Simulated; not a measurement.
## GdBi2BrO4: single-point calculation

System: GdBi2BrO4 (P4/mmm, 8 atoms in the cell).
Method: DFT, PBE, plane waves, PAW, spin-polarised.

The structure derives from an entry of the Crystallography Open Database. Figures and captions count atoms from 1; the log counts them from 0 in places.

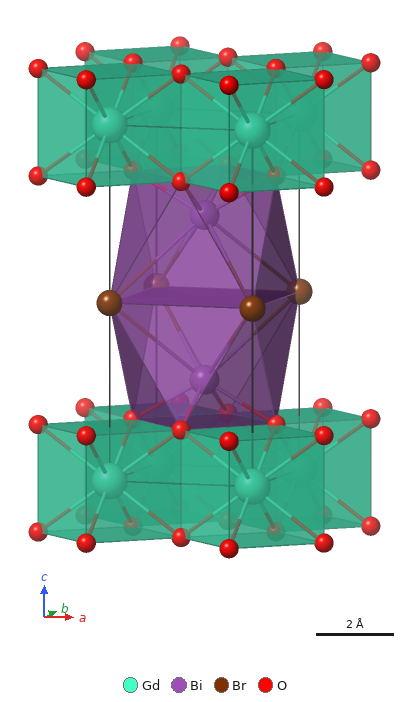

The structure (polyhedral view of the cell of the calculation, seen slightly off an axis; polyhedra are completed across the faces of the cell). An atom can appear more than once, as a periodic image.

Input
```yaml
crystal:
  lattice:
    - [3.9392495013, 0.0, 0.0]
    - [0.0, 3.9392495013, 0.0]
    - [0.0, 0.0, 9.3954409132]
  atoms:
    - { symbol: Gd, position: [0.0, 0.0, 0.0], spin: 7.51 }
    - { symbol: Bi, position: [0.5, 0.5, 0.7314837684] }
    - { symbol: Bi, position: [0.5, 0.5, 0.2685162316] }
    - { symbol: Br, position: [0.0, 0.0, 0.5] }
    - { symbol: O, position: [0.5, 0.0, 0.8491817876] }
    - { symbol: O, position: [0.0, 0.5, 0.8491817876] }
    - { symbol: O, position: [0.5, 0.0, 0.1508182124] }
    - { symbol: O, position: [0.0, 0.5, 0.1508182124] }
basis:
  ecutwfc: 420
kpoints:
  mp_grid: { grid: [6, 6, 4] }
hamiltonian:
  xc: pbe
scf:
  occupations: { method: gaussian, width: 0.02 }
  lower_state_search: "off"
  eigensolver: { kind: davidson }
  algorithm: density_mixing
output:
  forces: true
  eigenvalues: true
  stress: true
magnetization:
  spin_polarized: true
```

Launched with:
```bash
dft run input.yaml --threads 8 --pin off --max-ram 14336MiB --backend cpu --events-out ev --progress --plain --runs-dir out
```

The program's output
```
Engine: dft, aarch64-unknown-linux-gnu
Pseudopotentials: kind: paw
Pseudopotential: Gd, paw, valence charge 18, recommended cutoff 420 eV (normal), Gd.paw
Pseudopotential: Bi, paw, valence charge 15, recommended cutoff 420 eV (normal), Bi.paw
Pseudopotential: Br, paw, valence charge 7, recommended cutoff 420 eV (normal), Br.paw
Pseudopotential: O, paw, valence charge 6, recommended cutoff 420 eV (normal), O.paw
Functional definition: PBE
  parameter kappa = 0.804
  parameter beta = 0.06672455060314922
  exchange = pbe_x(kappa = kappa, mu = beta*pi^2/3)
  correlation = pbe_c(beta = beta)
Crystal: 8 atoms, lattice volume = 145.796 Å³
Basis set: ecut = 420 eV, 2895 PW (Γ), exchange–correlation on 54×54×128 points (8 copies of the dense FFT grid, shifted against one another)
Bands: 52, of which v1, the nominal top of the filled ones, is band 40 counted from 1 (39 counted from 0)
Symmetry: 16 space group operations
Space group: P4/mmm (ITA 123), of the structure as read, at distance tolerance 5.3e-5 Å
Magnetic group: BNS 123.339 (UNI 999), of the structure as read, at distance tolerance 5.3e-5 Å
k-points: 30 of 144
Non-local potential: Gd, projectors of the file, l = 0: 3, l = 1: 2, l = 2: 2, l = 3: 3
Non-local potential: Bi, projectors of the file, l = 0: 2, l = 1: 2, l = 2: 2, l = 3: 2
Non-local potential: Br, projectors of the file, l = 0: 2, l = 1: 2, l = 2: 2
Non-local potential: O, projectors of the file, l = 0: 2, l = 1: 2, l = 2: 1
PAW form: soft (Blöchl's): semilocal exchange-correlation on the pseudo side does not see the compensation charge
PAW one-centre angular grid: Gd, 590 points (default); XC on 64 Gauss nodes
PAW one-centre angular grid: Bi, 590 points (default); XC on 64 Gauss nodes
PAW one-centre angular grid: Br, 110 points (default); XC on 64 Gauss nodes
PAW one-centre angular grid: O, 110 points (default); XC on 64 Gauss nodes
Initial density: superposition of atomic densities (chi_scale 0.1, normalization cell, long waves kept (reshape's long-wave potential 0.19 eV rms))
Starting moments: Σ|m| = 7.51 μB on 1 of 8 sites
Initial wavefunctions: pseudopotential atomic-orbital guess
Functional: x = pbe(κ = 0.804, μ = 0.2195149727645171), c = pbe(β = 0.06672455060314922)
SCF iter   1: F=—  HF=-39194.293860 eV  |F-HF|=—  |Δ(HF+E_count)|=         —  Δρ=4.00e-1 (↑1.29e-1 ↓4.00e-1)  dr2=6.75e2  dr2_m=2.93e1  M=0.983 μB ∫|m|=1.014 μB  β_m=0.02  ethr=1.00e-1  ⟨swp⟩=4.2  Hψ=8334  notcnv=0
Mixer restart at iter 1: flushing history
preconditioner: auto → Kerker (q_TF=auto, 2.463 Å⁻¹)  [metal: Δε(μ)=0.003 eV  Ē_g=14.896 eV  σ=0.020 eV  W_gap=0.08  n_scr=38 (ndim 8)  ℏωp=27.0 eV  f_vac=0.000  D(μ)=9.18/eV (n_scr^D=86)]
spin=Collinear: Kerker preconditioning applied to the charge; magnetization (m = ρ↑ − ρ↓) channel mixes plain (no charge-response kernel on spin).
SCF iter   2: F=—  HF=-39183.429533 eV  |F-HF|=—  |Δ(HF+E_count)|=    1.09e1  Δρ=1.17e-1 (↑1.17e-1 ↓9.99e-2)  dr2=1.09e2  dr2_m=3.46e0  M=5.010 μB ∫|m|=5.063 μB  β_m=0.07  ethr=1.00e-1  ⟨swp⟩=2.0  Hψ=6240  notcnv=0
Mixer restart at iter 2: flushing history
iter 3 solved again at ethr=7.29e-3 eV; its pass at ethr=1.00e-1 eV (dr2=5.76e0 eV) is discarded
SCF iter   3: F=—  HF=-39182.907381 eV  |F-HF|=—  |Δ(HF+E_count)|=   5.22e-1  Δρ=1.28e-1 (↑1.04e-1 ↓1.28e-1)  dr2=5.74e0  dr2_m=1.74e1  M=7.000 μB ∫|m|=7.119 μB  β_m=0.20  ethr=7.29e-3  ⟨swp⟩=4.5  Hψ=12710  notcnv=0  defer=15
Mixer restart at iter 3: flushing history
SCF iter   4: F=—  HF=-39182.644722 eV  |F-HF|=—  |Δ(HF+E_count)|=   2.63e-1  Δρ=1.04e-1 (↑8.27e-2 ↓1.04e-1)  dr2=5.42e0  dr2_m=1.11e1  M=7.000 μB ∫|m|=7.050 μB  β_m=0.34  ethr=7.27e-3  ⟨swp⟩=2.3  Hψ=6260  notcnv=0  defer=12
Mixer restart at iter 4: flushing history
SCF iter   5: F=—  HF=-39182.034776 eV  |F-HF|=—  |Δ(HF+E_count)|=   6.10e-1  Δρ=7.16e-2 (↑5.61e-2 ↓7.16e-2)  dr2=4.98e0  dr2_m=4.94e0  M=7.000 μB ∫|m|=7.001 μB  β_m=0.66  ethr=6.87e-3  ⟨swp⟩=2.8  Hψ=6299  notcnv=0  defer=6
Mixer restart at iter 5: flushing history
SCF iter   6: F=—  HF=-39181.199860 eV  |F-HF|=—  |Δ(HF+E_count)|=   8.35e-1  Δρ=3.20e-2 (↑2.52e-2 ↓3.20e-2)  dr2=4.19e0  dr2_m=6.89e-1  M=7.000 μB ∫|m|=7.000 μB  β_m=1.00  ethr=6.30e-3  ⟨swp⟩=3.2  Hψ=6343  notcnv=0  defer=5
SCF iter   7: F=—  HF=-39181.416446 eV  |F-HF|=—  |Δ(HF+E_count)|=   2.17e-1  Δρ=1.35e-2 (↑6.01e-3 ↓1.35e-2)  dr2=5.58e-1  dr2_m=8.91e-2  M=7.000 μB ∫|m|=7.001 μB  β_m=0.30  ethr=5.30e-3  ⟨swp⟩=5.3  Hψ=7676  notcnv=0  defer=28
Mixer restart at iter 7: flushing history
spin-set hold released at iteration 7 (site moments contracting): the magnetisation degrees of freedom join the quasi-Newton model from the next iteration; the mixer history was flushed
SCF iter   8: F=—  HF=-39182.751418 eV  |F-HF|=—  |Δ(HF+E_count)|=    1.33e0  Δρ=8.98e-3 (↑4.93e-3 ↓8.98e-3)  dr2=3.75e-1  dr2_m=4.29e-2  M=7.000 μB ∫|m|=7.001 μB  β_m=0.65  ethr=7.06e-4  ⟨swp⟩=4.0  Hψ=6681  notcnv=0  defer=25
SCF iter   9: F=—  HF=-39184.002816 eV  |F-HF|=—  |Δ(HF+E_count)|=    1.25e0  Δρ=4.18e-3 (↑4.18e-3 ↓3.05e-3)  dr2=1.22e-1  dr2_m=1.70e-3  M=7.000 μB ∫|m|=7.002 μB  β_m=0.56  ethr=4.75e-4  ⟨swp⟩=5.0  Hψ=7751  notcnv=0  defer=37
SCF iter  10: F=—  HF=-39183.976854 eV  |F-HF|=—  |Δ(HF+E_count)|=   2.60e-2  Δρ=1.54e-3 (↑1.54e-3 ↓1.41e-3)  dr2=5.98e-2  dr2_m=2.07e-4  M=7.000 μB ∫|m|=7.001 μB  β_m=0.78  ethr=1.55e-4  ⟨swp⟩=4.6  Hψ=7730  notcnv=0  defer=18
SCF iter  11: F=—  HF=-39183.974025 eV  |F-HF|=—  |Δ(HF+E_count)|=   2.83e-3  Δρ=7.51e-4 (↑7.19e-4 ↓7.51e-4)  dr2=2.67e-2  dr2_m=5.04e-6  M=7.000 μB ∫|m|=7.001 μB  β_m=0.89  ethr=7.56e-5  ⟨swp⟩=4.4  Hψ=6645  notcnv=0  defer=38
SCF iter  12: F=—  HF=-39183.971538 eV  |F-HF|=—  |Δ(HF+E_count)|=   2.49e-3  Δρ=5.00e-4 (↑4.72e-4 ↓5.00e-4)  dr2=5.25e-3  dr2_m=4.31e-6  M=7.000 μB ∫|m|=7.001 μB  β_m=0.91  ethr=3.38e-5  ⟨swp⟩=5.3  Hψ=7279  notcnv=0  defer=46
SCF iter  13: F=—  HF=-39183.970798 eV  |F-HF|=—  |Δ(HF+E_count)|=   7.40e-4  Δρ=5.95e-4 (↑5.95e-4 ↓5.64e-4)  dr2=2.94e-3  dr2_m=8.84e-6  M=7.000 μB ∫|m|=7.001 μB  β_m=0.76  ethr=6.64e-6  ⟨swp⟩=5.0  Hψ=8506  notcnv=0  defer=39
SCF iter  14: F=—  HF=-39183.970228 eV  |F-HF|=—  |Δ(HF+E_count)|=   5.70e-4  Δρ=1.40e-4 (↑1.40e-4 ↓1.34e-4)  dr2=3.32e-4  dr2_m=1.19e-6  M=7.000 μB ∫|m|=7.001 μB  β_m=0.88  ethr=3.72e-6  ⟨swp⟩=3.8  Hψ=6498  notcnv=0  defer=40
SCF iter  15: F=—  HF=-39183.970335 eV  |F-HF|=—  |Δ(HF+E_count)|=   1.08e-4  Δρ=1.10e-4 (↑1.10e-4 ↓6.20e-5)  dr2=7.71e-5  dr2_m=1.42e-6  M=7.000 μB ∫|m|=7.001 μB  β_m=0.94  ethr=4.20e-7  ⟨swp⟩=4.0  Hψ=7302  notcnv=0  defer=24
SCF iter  16: F=—  HF=-39183.970329 eV  |F-HF|=—  |Δ(HF+E_count)|=   6.05e-6  Δρ=5.86e-5 (↑5.86e-5 ↓3.75e-5)  dr2=1.56e-5  dr2_m=2.36e-7  M=7.000 μB ∫|m|=7.001 μB  β_m=0.91  ethr=9.75e-8  ⟨swp⟩=3.6  Hψ=7092  notcnv=0  defer=12
SCF iter  17: F=—  HF=-39183.970332 eV  |F-HF|=—  |Δ(HF+E_count)|=   2.48e-6  Δρ=1.40e-5 (↑1.29e-5 ↓1.40e-5)  dr2=2.02e-6  dr2_m=4.15e-8  M=7.000 μB ∫|m|=7.001 μB  β_m=0.95  ethr=1.98e-8  ⟨swp⟩=3.1  Hψ=6359  notcnv=0  defer=8
SCF iter  18: F=—  HF=-39183.970333 eV  |F-HF|=—  |Δ(HF+E_count)|=   9.96e-7  Δρ=5.06e-6 (↑4.94e-6 ↓5.06e-6)  dr2=3.53e-7  dr2_m=8.31e-10  M=7.000 μB ∫|m|=7.001 μB  β_m=0.98  ethr=2.56e-9  ⟨swp⟩=4.1  Hψ=7708  notcnv=0  defer=6
SCF iter  19: F=—  HF=-39183.970333 eV  |F-HF|=—  |Δ(HF+E_count)|=   1.11e-7  Δρ=3.51e-6 (↑3.26e-6 ↓3.51e-6)  dr2=1.46e-7  dr2_m=4.06e-10  M=7.000 μB ∫|m|=7.001 μB  β_m=0.99  ethr=4.47e-10  ⟨swp⟩=3.2  Hψ=6297  notcnv=0  defer=5
SCF iter  20: F=-39183.970333 eV  HF=-39183.970333 eV  |F-HF|=2.12e-8  |Δ(HF+E_count)|=   3.74e-8  Δρ=1.37e-6 (↑1.37e-6 ↓1.21e-6)  dr2=1.49e-8  dr2_m=5.25e-11  M=7.000 μB ∫|m|=7.001 μB  ethr=1.85e-10  ⟨swp⟩=3.8  Hψ=6744  notcnv=0  defer=5
the search or the solves at the SCF's close seem to have found levels that the self-consistency loop had missed (the run counts 4). By its estimate they hold under 1e-12 electrons; where the run keeps them, the occupations were computed again with them
SCF 1 converged in 20 iterations: F = -39183.970333 eV  dr2 = 1.49e-8
  Residual-converged pass: ⟨swp⟩=3.1  Hψ=6546  notcnv=0  max |occ|·‖R‖ = 6.6e-6 eV (tolerance 6.7e-6 eV)  dr2=1.51e-8  dr2_m=4.48e-11  dr2_onsite=3.15e-8  max |Δocc| = 0.0e0
  greatest PAW one-centre occupation: 0.999 electrons in one spin orbital (limit 2), on the Gd atom at site 0 (counted from 0), in its partial waves of l = 0
```

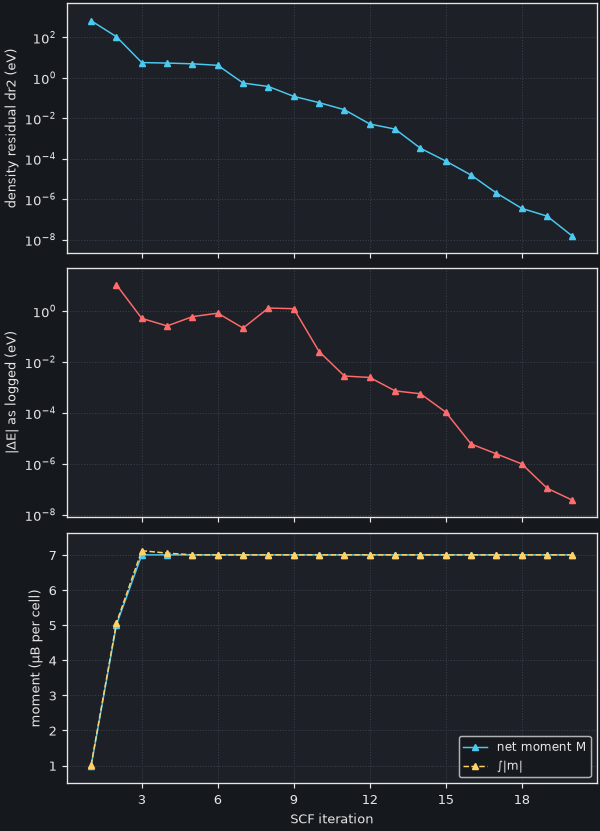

Convergence of the self-consistent field: density residual dr2, size of the energy change and magnetic moment against the SCF iteration. The residual falls at every step. The net moment goes from 1.0 to 7.0 μB per cell.

```
SCF converged after 20 iterations
Magnetization: 7.0000 μB (43.0000 up, 36.0000 down)
Absolute magnetization: 7.0011 μB (∫|ρ↑−ρ↓|, with the PAW one-centre terms)
Spin contamination: 0.0066 ħ² per cell (⟨S²⟩ above its minimum at these occupations)
Per-site moments (μB) at R_I (Å): [(6.835754558978515, 1.0008818320760335), (0.0008666067398192024, 0.9317634619349235), (0.0008666067398191119, 0.9317634619349234), (0.0010289259610795078, 1.4577658270281946), (0.005126946955701679, 0.9317634619349235), (0.005126946955701368, 0.9317634619349235), (0.005126946955701216, 0.9317634619349234), (0.005126946955701058, 0.9317634619349234)]
Free energy (F): -39183.970333 eV
Harris-Foulkes:  -39183.970333 eV  (|F-HF|=2.12e-8)
Internal energy: -39183.970333 eV  (E = F + TS)
E sigma→0 (E₀):  -39183.970333 eV
Fermi energy:    9.438350 eV
--- Per-component energies (eV) ---
  E_band       = -224.619167
  E_kinetic    = 1838.543764
  E_local      = -8654.380158  (includes V_loc(G=0)·N_el)
  E_nonlocal   = 1680.309178
  E_hartree    = 3384.242701
  E_xc         = -1097.877741
  E_vxc        = -1024.371659  (∫ρ·V_xc dr)
  E_paw        = -30655.955028  (= ΣΔE_a)
  E_vpaw       = -833.212627  (= ΣTr[D̂ρ^β])
  E_aug_tail   = 0.008907  (compensation charges beyond the density's cutoff)
  E_ewald      = -5678.861957
  E_smearing   = -0.000000  (= −TS)
  E_closure    = 0.000000  (closes the sum)
  Σ components = -39183.970333   (vs F -39183.970333, Δ=0.00e0)
--- Forces (eV/Å), atoms counted from 1 ---
  atom   1  Gd    -0.00000000     0.00000000     0.00000000
  atom   2  Bi     0.00000000     0.00000000    -0.00071948
  atom   3  Bi     0.00000000     0.00000000     0.00071948
  atom   4  Br     0.00000000    -0.00000000     0.00000000
  atom   5  O      0.00000000     0.00000000     0.00141636
  atom   6  O      0.00000000     0.00000000     0.00141636
  atom   7  O      0.00000000     0.00000000    -0.00141636
  atom   8  O      0.00000000     0.00000000    -0.00141636
  max |Σ_I F_I| component: 6.31e-30 eV/Å
--- Stress (GPa, compression-positive) ---
        0.009972       0.000000       0.000000
        0.000000       0.009972       0.000000
        0.000000       0.000000       0.038437
  P = ⅓ Tr σ = 0.0195 GPa (0.195 kbar)
--- Band table (eV; the first three rows and the last of 60) ---
  k-point 0 ↑: bands = ["-33.8921", "-13.4895", "-13.4866", "-13.3633", "-13.3578", "-13.3471", "-13.3471", "-13.3434", "-13.3434", "-13.2636", "-13.2635", "-11.8711", "-11.3067", "-11.3067", "-9.1918", "-8.2049", "-7.2615", "-6.9921", "-4.9849", "0.3295", "0.3957", "4.4604", "4.4604", "4.7550", "4.7550", "6.0353", "6.1825", "6.4490", "6.4490", "6.4494", "6.5403", "6.6574", "6.7336", "6.7336", "7.0362", "7.3831", "7.3831", "7.6743", "7.6743", "8.1120", "8.2050", "8.2050", "8.4077", "9.9852", "12.1624", "13.9642", "13.9801", "13.9801", "14.5800", "14.7499", "14.7499", "15.6819"]
  k-point 1 ↑: bands = ["-33.8921", "-13.4894", "-13.4867", "-13.3635", "-13.3576", "-13.3465", "-13.3465", "-13.3439", "-13.3439", "-13.2636", "-13.2635", "-11.8713", "-11.3067", "-11.3067", "-9.1887", "-8.2098", "-7.2615", "-6.9921", "-4.9801", "0.1890", "0.5380", "4.4456", "4.4456", "4.7743", "4.7743", "6.0362", "6.1766", "6.4490", "6.4490", "6.4492", "6.5413", "6.6574", "6.7369", "6.7369", "7.0540", "7.3648", "7.3648", "7.6835", "7.6835", "8.1103", "8.2036", "8.2036", "8.3302", "10.1556", "11.9302", "14.0219", "14.0349", "14.0349", "14.5800", "14.6921", "14.6921", "15.7851"]
  k-point 2 ↑: bands = ["-33.8921", "-13.4893", "-13.4867", "-13.3637", "-13.3575", "-13.3455", "-13.3455", "-13.3449", "-13.3449", "-13.2636", "-13.2635", "-11.8714", "-11.3067", "-11.3067", "-9.1856", "-8.2147", "-7.2615", "-6.9921", "-4.9753", "0.1197", "0.6091", "4.4322", "4.4322", "4.7916", "4.7916", "6.0370", "6.1706", "6.4489", "6.4491", "6.4491", "6.5424", "6.6574", "6.7404", "6.7404", "7.0737", "7.3472", "7.3472", "7.6919", "7.6919", "8.1079", "8.2024", "8.2024", "8.2574", "10.3576", "11.6717", "14.0819", "14.1010", "14.1010", "14.5800", "14.6228", "14.6228", "15.9224"]
  k-point 29 ↓: bands = ["-30.8281", "-13.4510", "-13.4510", "-13.4376", "-13.4376", "-13.3237", "-13.3186", "-13.2950", "-13.2924", "-13.2732", "-13.2732", "-10.1798", "-10.1798", "-9.1775", "-7.7904", "-7.7904", "-6.7071", "-6.7071", "-4.5823", "-1.5957", "-1.5442", "5.0308", "5.4518", "5.4518", "5.7646", "5.7646", "5.8441", "5.9398", "6.3351", "6.9855", "6.9855", "7.2285", "7.8224", "7.9259", "7.9380", "8.2316", "11.8233", "11.8233", "11.8825", "11.9092", "11.9092", "11.9323", "12.3122", "12.3160", "12.3160", "13.5982", "13.5982", "13.5995", "13.8050", "15.4968", "15.8725", "16.5482"]
```

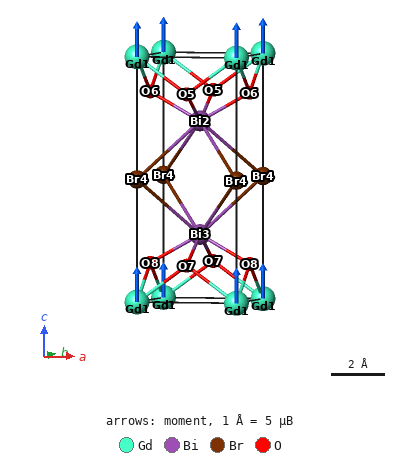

Magnetic moments of the sites as blue arrows (ball-and-stick view of the cell of the calculation, seen at an oblique angle; atoms are numbered from 1 in the order of the input); small moments hardly show. The run is collinear, so the axis drawn is arbitrary. Site moments: Gd1 (6.84 μB). They are counted near the atoms and needn't add up to the moment of the cell.

Key numbers

| quantity | value |
| --- | --- |
| outcome | converged |
| space group (tolerance 0.01 Å) | P4/mmm (123) |
| electrons treated | 79 |
| free energy | −39183.9703 eV |
| Fermi energy | 9.438 eV |
| gap on the k-point mesh | 1.09 eV |
| net moment of the cell | 7.00 μB |
| integrated absolute moment | 7.00 μB |
| pressure | 0.02 GPa |
| largest force (length of the vector) | 0.001 eV/Å |
| hardware | 8 threads of Arm Neoverse V2, 24 GiB of memory available, shared host |
| wall time | 8.7 s (CPU time 66 s) |
| peak memory | 0.82 GiB |

Settings chosen away from the usual ones: scf.eigensolver.kind set to davidson; scf.algorithm set to density_mixing. Semilocal DFT without U tends to delocalise the f electrons of such compounds and to underestimate the gap. Spin–orbit coupling is left out, which matters for Bi.
